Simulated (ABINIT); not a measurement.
**Converging GW for WO3 (P6/mmm) in ABINIT**

Wanted: a converged G0W0 gap of WO3 (P6/mmm), or an estimate of the limit.

Calculated with ABINIT 10.8.3; PBEsol and many-body steps on it, plane waves.

## (1) Starting point

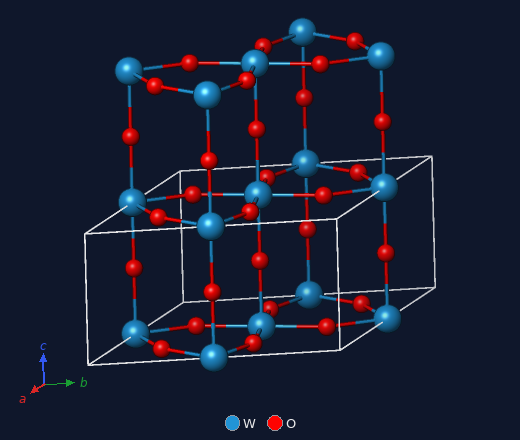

The cell as given, slightly off an axis (tungsten blue, oxygen red). 1×1×2 cells are drawn. Some periodic images of atoms are drawn too.

The cell and positions come from the Crystallography Open Database and are kept as given unless a step says otherwise. Spin-orbit coupling is left out unless a step names it.

## (2) Empty states on the mesh, 3×3×4 mesh, 456 bands

This step: ABINIT 10.8.3; DFT, PBEsol, plane waves, norm-conserving pseudopotentials.

The sums over transitions need many empty states on a uniform mesh; this step solves for them.

Input file run.abi:

```
acell 3*1.0 Angstrom
rprim 
  7.297999999989 0.000000000003 0.000000000000
  -3.648999999997 6.320253396808 0.000000000000
  0.000000000000 0.000000000000 3.899000000000
ntypat 2
znucl 74 8
natom 12
typat 1 1 1 2 2 2 2 2 2 2 2 2
xred 
  0.500000000000 0.000000000000 0.000000000000
  0.500000000000 0.500000000000 0.000000000000
  0.000000000000 0.500000000000 0.000000000000
  0.500000000000 0.000000000000 0.500000000000
  0.500000000000 0.500000000000 0.500000000000
  0.000000000000 0.500000000000 0.500000000000
  0.212000000000 0.424000000000 0.000000000000
  0.788000000000 0.212000000000 0.000000000000
  0.576000000000 0.788000000000 0.000000000000
  0.788000000000 0.576000000000 0.000000000000
  0.212000000000 0.788000000000 0.000000000000
  0.424000000000 0.212000000000 0.000000000000
pp_dirpath "pseudos"
pseudos "W.upf, O.upf"
ecut 36
ngkpt 3 3 4
nshiftk 1
shiftk 0 0 0
kptopt 1
chksymbreak 0
iscf -2
irdden 1
istwfk *1
nband 456
nbdbuf 40
tolwfr 1e-09
nstep 60
prtvol 0
indata_prefix "in"
outdata_prefix "out"
tmpdata_prefix "tmp"
```

Run with:

```
> OMP_NUM_THREADS=1 mpirun -n 4 abinit run.abi > log
```

Numbers of over 12 decimals in the logs are rounded to 6 here.

The log of the run:

```text
.Version 10.8.3 of ABINIT. v10.8.2 released Aug 2026.

 Symmetries : space group P6/m m m (#191); Bravais hP (primitive hexag.)
[... echo of the input left out ...]
== DATASET  1 ==================================================================
-   mpi_nproc: 4, omp_nthreads: 1 (-1 if OMP is not activated)

--- !DatasetInfo
iteration_state: {dtset: 1, }
dimensions: {natom: 12, nkpt: 9, mband: 456, nsppol: 1, nspinor: 1, nspden: 1, mpw: 12560, }
cutoff_energies: {ecut:  36.0, pawecutdg:  -1.0, }
[...]
3.52373    3.52373    3.52375    3.53905    3.55590    3.55727    3.56575    3.56591
   3.57425    3.57510    3.58388    3.59504    3.60334    3.60724    3.61469    3.62580
 prteigrs : prtvol=0 or 1, do not print more k-points.

== END DATASET(S) ==============================================================
================================================================================

 -outvars: echo values of variables after computation  --------
            nband         456
             nkpt           9
          spgroup         191
 [... the other variables as echoed above ...]

 Calculation completed.
```

The job ended after 29 min (4 MPI ranks of Arm Neoverse V1, shared host; peak memory 1.3 GiB; 1.9 h of CPU time).

Numbers from this step:

- gap: 0.5521 eV
- k of the valence top: 0, 0, 0.5
- k of the conduction bottom: 0, 0, 0
- least direct gap: 1.431 eV
- k points computed: 9
- lowest point of the top converged band, above the valence top: 87.8272 eV

On this mesh the gap is 0.552 eV.

The density comes from a self-consistent run that is not shown.

## (3) Screening, 3×3×4 mesh, 94 bands, screening to 37.6 eV

The RPA dielectric matrix is built and inverted for each q.

This step: RPA screening on PBEsol, plane waves, norm-conserving pseudopotentials.

run.abi: that of step 2 with these lines changed.

```diff
@@ -30,10 +30,11 @@
 chksymbreak 0
-iscf -2
-irdden 1
 istwfk *1
-nband 456
-nbdbuf 40
-tolwfr 1e-09
-nstep 60
-prtvol 0
+occopt 1
+irdwfk 1
+optdriver 3
+nband 94
+ecuteps 1.38
+inclvkb 2
+awtr 1
+symchi 1
 indata_prefix "in"
```

The log of the run:

```text
.Version 10.8.3 of ABINIT. v10.8.2 released Aug 2026.

 Symmetries : space group P6/m m m (#191); Bravais hP (primitive hexag.)
[... echo of the input left out ...]
== DATASET  1 ==================================================================
-   mpi_nproc: 4, omp_nthreads: 1 (-1 if OMP is not activated)

--- !DatasetInfo
iteration_state: {dtset: 1, }
dimensions: {natom: 12, nkpt: 9, mband: 94, nsppol: 1, nspinor: 1, nspden: 1, mpw: 12560, }
cutoff_energies: {ecut:  36.0, pawecutdg:  -1.0, }
electrons: {nelect:   9.60000000E+01, charge:   0.00000000E+00, occopt:   1.00000000E+00, tsmear:   1.00000000E-02, }

 SCREENING: Calculation of the susceptibility and dielectric matrices

 Based on a program developped by R.W. Godby, V. Olevano, G. Onida, and L. Reining.
 Incorporated in ABINIT by V. Olevano, G.-M. Rignanese, and M. Torrent.
.Using double precision arithmetic ; gwpc =  8

[... cell and pseudopotentials left out ...]
--------------------------------------------------------------------------------

 ==== K-mesh for the wavefunctions ====
 Number of points in the irreducible wedge :     9
[... list of points left out ...]
 Together with 24 symmetry operations and time-reversal symmetry
 yields    36 points in the full Brillouin Zone.

 ==== Q-mesh for the screening function ====
 Number of points in the irreducible wedge :     9
[... list of points left out ...]
 Together with 24 symmetry operations and time-reversal symmetry
 yields    36 points in the full Brillouin Zone.

 setmesh: FFT mesh size selected  =    40x   40x   24
          total number of points  =        38400

 vcoul_init : cutoff-mode = AUXILIARY_FUNCTION
 q-points for optical limit:   1
     1)      0.000010    0.000020    0.000030

- screening: taking advantage of time-reversal symmetry
- Maximum band index for partially occupied states nbvw = 48
- Remaining bands to be divided among processors   nbcw = 46
- Number of bands treated by each node ~11

 Number of electrons calculated from density =   96.0000; Expected =   96.0000
 average of density, n =  0.079101
 r_s =    1.4451
 omega_plasma =   27.1298 [eV]

 calculating chi0 at frequencies [eV] :
  1    0.000000E+00    0.000000E+00
  2    0.000000E+00    2.712983E+01

--------------------------------------------------------------------------------
  q-point number  1        q = ( 0.000000, 0.000000, 0.000000) [r.l.u.]
--------------------------------------------------------------------------------
[... chi0 elements left out ...]
 For q-point:  0.000010 0.000020 0.000030
  dielectric constant =  13.2103
  dielectric constant without local fields =  13.6574

  Average fulfillment of the sum rule on Im[epsilon] for q-point    1 :     34.77  [%]
[... wings left out ...]
  q-point number  2        q = ( 0.333333, 0.000000, 0.000000) [r.l.u.]
--------------------------------------------------------------------------------
[... chi0 elements left out ...]
  Average fulfillment of the sum rule on Im[epsilon] for q-point    2 :     46.39  [%]

 [... 7 further q-points ...]
```

The job ended after 2.6 min (4 MPI ranks; peak memory 3.4 GiB).

This step gave:

```
ε∞ with local fields, on this mesh, along the program's q direction : 13.21
the same without local fields                                       : 13.66
plasma frequency                                                    : 27.13 eV
plane waves in the screening matrix                                 : 99
```

Local fields lower ε∞ by 3 %. On a Γ-centred mesh this coarse the value itself is usually too large, while a short band sum pulls it down.

## (4) 94 bands, 37.6 eV

The self-energy is evaluated for the states that the input lists, and the levels follow from it, in one-shot runs by the linearised quasiparticle equation.

This step: G0W0 on PBEsol, plane waves, norm-conserving pseudopotentials.

run.abi: that of step 3 with these lines changed.

```diff
@@ -33,8 +33,17 @@
 irdwfk 1
-optdriver 3
+optdriver 4
 nband 94
+gwcalctyp 0
+ecutsigx 36
+symsigma 1
+nkptgw 2
+kptgw 
+  0.0000000000 0.0000000000 0.5000000000
+  0.0000000000 0.0000000000 0.0000000000
+bdgw 
+  47 50
+  47 51
 ecuteps 1.38
-inclvkb 2
-awtr 1
-symchi 1
+irdscr 1
+ppmodel 1
 indata_prefix "in"
```

The log of the run:

```text
.Version 10.8.3 of ABINIT. v10.8.2 released Aug 2026.

 Symmetries : space group P6/m m m (#191); Bravais hP (primitive hexag.)
[... echo of the input left out ...]
== DATASET  1 ==================================================================
-   mpi_nproc: 4, omp_nthreads: 1 (-1 if OMP is not activated)

--- !DatasetInfo
iteration_state: {dtset: 1, }
dimensions: {natom: 12, nkpt: 9, mband: 94, nsppol: 1, nspinor: 1, nspden: 1, mpw: 12560, }
cutoff_energies: {ecut:  36.0, pawecutdg:  -1.0, }
electrons: {nelect:   9.60000000E+01, charge:   0.00000000E+00, occopt:   1.00000000E+00, tsmear:   1.00000000E-02, }

 SIGMA: Calculation of the GW corrections

 Based on a program developped by R.W. Godby, V. Olevano, G. Onida, and L. Reining.
 Incorporated in ABINIT by V. Olevano, G.-M. Rignanese, and M. Torrent.
.Using double precision arithmetic ; gwpc =  8

[... cell and pseudopotentials left out ...]
--------------------------------------------------------------------------------

 ==== K-mesh for the wavefunctions ====
 Number of points in the irreducible wedge :     9
[... list of points left out ...]
 Together with 24 symmetry operations and time-reversal symmetry
 yields    36 points in the full Brillouin Zone.

 ==== Q-mesh for screening function ====
 Number of points in the irreducible wedge :     9
[... list of points left out ...]
 Together with 24 symmetry operations and time-reversal symmetry
 yields    36 points in the full Brillouin Zone.

 vcoul_init : cutoff-mode = AUXILIARY_FUNCTION
 q-points for optical limit:   1
     1)      0.000010    0.000020    0.000030
 setmesh: FFT mesh size selected  =    72x   72x   40
          total number of points  =       207360

 Number of electrons calculated from density =   96.0000; Expected =   96.0000
 average of density, n =  0.079101
 r_s =    1.4451
 omega_plasma =   27.1298 [eV]

 === KS Band Gaps ===
  >>>> For spin  1
   Minimum direct gap =   1.4304 [eV], located at k-point      :   0.0000  0.0000  0.0000
   Fundamental gap    =   0.5520 [eV], Top of valence bands at :   0.0000  0.0000  0.5000
                                       Bottom of conduction at :   0.0000  0.0000  0.0000
 SIGMA fundamental parameters:
 PLASMON POLE MODEL  1
 number of plane-waves for SigmaX                12469
 number of plane-waves for SigmaC and W             99
 number of plane-waves for wavefunctions         12469
 number of bands                                    94
 number of independent spin polarizations            1
 number of spinorial components                      1
 number of k-points in IBZ                           9
 number of q-points in IBZ                           9
 number of symmetry operations                      24
 number of k-points in BZ                           36
 number of q-points in BZ                           36
 number of frequencies for dSigma/dE                 9
 frequency step for dSigma/dE [eV]                0.25
 number of omega for Sigma on real axis              0
 max omega for Sigma on real axis  [eV]           0.00
 zcut for avoiding poles [eV]                     0.10

 EPSILON^-1 parameters (SCR file):
 dimension of the eps^-1 matrix on file             99
 dimension of the eps^-1 matrix used                99
 number of plane-waves for wavefunctions         12469
 number of bands                                    94
 number of q-points in IBZ                           9
 number of frequencies                               2
 number of real frequencies                          1
 number of imag frequencies                          1

 matrix elements of self-energy operator (all in [eV])

 Perturbative Calculation

--- !SelfEnergy_ee
iteration_state: {dtset: 1, }
kpoint     : [   0.000,    0.000,    0.500, ]
spin       : 1
KS_gap     :    2.428
QP_gap     :    3.975
Delta_QP_KS:    1.547
data: !SigmaeeData |
     Band     E0 <VxcDFT>   SigX SigC(E0)      Z dSigC/dE  Sig(E)    E-E0       E
       47   2.822 -20.231 -25.162   5.198   0.741  -0.349 -20.033   0.198   3.021
       48   2.822 -20.231 -25.162   5.198   0.741  -0.349 -20.033   0.198   3.021
       49   5.251 -18.524 -13.603  -2.705   0.788  -0.270 -16.779   1.745   6.996
       50   5.251 -18.524 -13.603  -2.705   0.788  -0.270 -16.779   1.745   6.996

--- !SelfEnergy_ee
iteration_state: {dtset: 1, }
kpoint     : [   0.000,    0.000,    0.000, ]
spin       : 1
KS_gap     :    1.430
QP_gap     :    3.033
Delta_QP_KS:    1.602
data: !SigmaeeData |
     Band     E0 <VxcDFT>   SigX SigC(E0)      Z dSigC/dE  Sig(E)    E-E0       E
       47   1.944 -19.687 -24.575   5.043   0.741  -0.350 -19.572   0.115   2.059
       48   1.944 -19.687 -24.575   5.043   0.741  -0.350 -19.572   0.115   2.059
       49   3.374 -16.402 -11.517  -2.750   0.804  -0.243 -14.684   1.717   5.092
       50   3.493 -16.538 -11.548  -2.819   0.803  -0.245 -14.795   1.744   5.237
       51   3.493 -16.538 -11.548  -2.819   0.803  -0.245 -14.795   1.744   5.237

== END DATASET(S) ==============================================================
================================================================================

 -outvars: echo values of variables after computation  --------
           etotal      0.0000000000E+00
            nband          94
             nkpt           9
          spgroup         191
 [... the other variables as echoed above ...]

 Calculation completed.
```

The job ended after 8.9 s (4 MPI ranks; peak memory 2.4 GiB; 35 s of CPU time).

Numbers from this step:

```yaml
g0w0_gap_on_the_points_computed: 2.071 eV
starting_gap_on_the_mesh: 0.5521 eV
k_of_the_valence_top: 0, 0, 0.5
k_of_the_conduction_bottom: 0, 0, 0
z_at_the_valence_top: 0.741
z_at_the_conduction_bottom: 0.804
least_direct_g0w0_gap_on_the_computed_points: 3.033 eV
```

The gap on the mesh goes from 0.55 eV to 2.07 eV, a correction of +1.52 eV.

## (5) Screening, 3×3×4 mesh, 121 bands, screening to 50.9 eV

This step: RPA screening on PBEsol, plane waves, norm-conserving pseudopotentials.

run.abi: that of step 4 with these lines changed.

```diff
@@ -33,17 +33,8 @@
 irdwfk 1
-optdriver 4
-nband 94
-gwcalctyp 0
-ecutsigx 36
-symsigma 1
-nkptgw 2
-kptgw 
-  0.0000000000 0.0000000000 0.5000000000
-  0.0000000000 0.0000000000 0.0000000000
-bdgw 
-  47 50
-  47 51
-ecuteps 1.38
-irdscr 1
-ppmodel 1
+optdriver 3
+nband 121
+ecuteps 1.87
+inclvkb 2
+awtr 1
+symchi 1
 indata_prefix "in"
```

The log of the run:

```text
.Version 10.8.3 of ABINIT. v10.8.2 released Aug 2026.

 Symmetries : space group P6/m m m (#191); Bravais hP (primitive hexag.)
[... echo of the input left out ...]
== DATASET  1 ==================================================================
-   mpi_nproc: 4, omp_nthreads: 1 (-1 if OMP is not activated)

--- !DatasetInfo
iteration_state: {dtset: 1, }
dimensions: {natom: 12, nkpt: 9, mband: 121, nsppol: 1, nspinor: 1, nspden: 1, mpw: 12560, }
cutoff_energies: {ecut:  36.0, pawecutdg:  -1.0, }
electrons: {nelect:   9.60000000E+01, charge:   0.00000000E+00, occopt:   1.00000000E+00, tsmear:   1.00000000E-02, }

 SCREENING: Calculation of the susceptibility and dielectric matrices

 Based on a program developped by R.W. Godby, V. Olevano, G. Onida, and L. Reining.
 Incorporated in ABINIT by V. Olevano, G.-M. Rignanese, and M. Torrent.
.Using double precision arithmetic ; gwpc =  8

[... cell and pseudopotentials left out ...]
--------------------------------------------------------------------------------

 ==== K-mesh for the wavefunctions ====
 Number of points in the irreducible wedge :     9
[... list of points left out ...]
 Together with 24 symmetry operations and time-reversal symmetry
 yields    36 points in the full Brillouin Zone.

 ==== Q-mesh for the screening function ====
 Number of points in the irreducible wedge :     9
[... list of points left out ...]
 Together with 24 symmetry operations and time-reversal symmetry
 yields    36 points in the full Brillouin Zone.

 setmesh: FFT mesh size selected  =    40x   40x   25
          total number of points  =        40000

 vcoul_init : cutoff-mode = AUXILIARY_FUNCTION
 q-points for optical limit:   1
     1)      0.000010    0.000020    0.000030

- screening: taking advantage of time-reversal symmetry
- Maximum band index for partially occupied states nbvw = 48
- Remaining bands to be divided among processors   nbcw = 73
- Number of bands treated by each node ~18

 Number of electrons calculated from density =   96.0000; Expected =   96.0000
 average of density, n =  0.079101
 r_s =    1.4451
 omega_plasma =   27.1298 [eV]

 calculating chi0 at frequencies [eV] :
  1    0.000000E+00    0.000000E+00
  2    0.000000E+00    2.712983E+01

--------------------------------------------------------------------------------
  q-point number  1        q = ( 0.000000, 0.000000, 0.000000) [r.l.u.]
--------------------------------------------------------------------------------
[... chi0 elements left out ...]
 For q-point:  0.000010 0.000020 0.000030
  dielectric constant =  13.2576
  dielectric constant without local fields =  13.7599

  Average fulfillment of the sum rule on Im[epsilon] for q-point    1 :     43.91  [%]
[... wings left out ...]
  q-point number  2        q = ( 0.333333, 0.000000, 0.000000) [r.l.u.]
--------------------------------------------------------------------------------
[... chi0 elements left out ...]
  Average fulfillment of the sum rule on Im[epsilon] for q-point    2 :     56.03  [%]

 [... 7 further q-points ...]
```

Run time: 4 min. Hardware: 4 MPI ranks; peak memory 3.5 GiB.

This step gave:

```yaml
eps_infinity_with_local_fields_on_this_mesh_along_the_program_s_q_direction: 13.26
the_same_without_local_fields: 13.76
plasma_frequency: 27.13 eV
plane_waves_in_the_screening_matrix: 155
```

[end of part 1 of 2]

[Paths, hosts, dates, memory and timing lines, banners, echoed tables and standing remarks are left out of the program output.]

[Logs are printed without paths, hosts, clocks, repeated set-up lines and the standing remarks that a program may print on its own settings, such as how far it seeks lower states.]

[Runs of the session that timed out or met a known fault of the program may be left out.]

[Hosts, paths, dates, database ids (printed as entryN), source tags and the programs' standing remarks are cut or masked in the printed files.]

[G0W0 gaps are taken among the corrected bands and points alone; a level outside them can change the order at an edge.]

[Where the unnamed code stands beside ABINIT at settings called matched, ABINIT's density can come from a denser mesh and the files from another edition; pairs whose starting gaps differed by over 0.03 eV were left out, so agreement reads better than it is.]
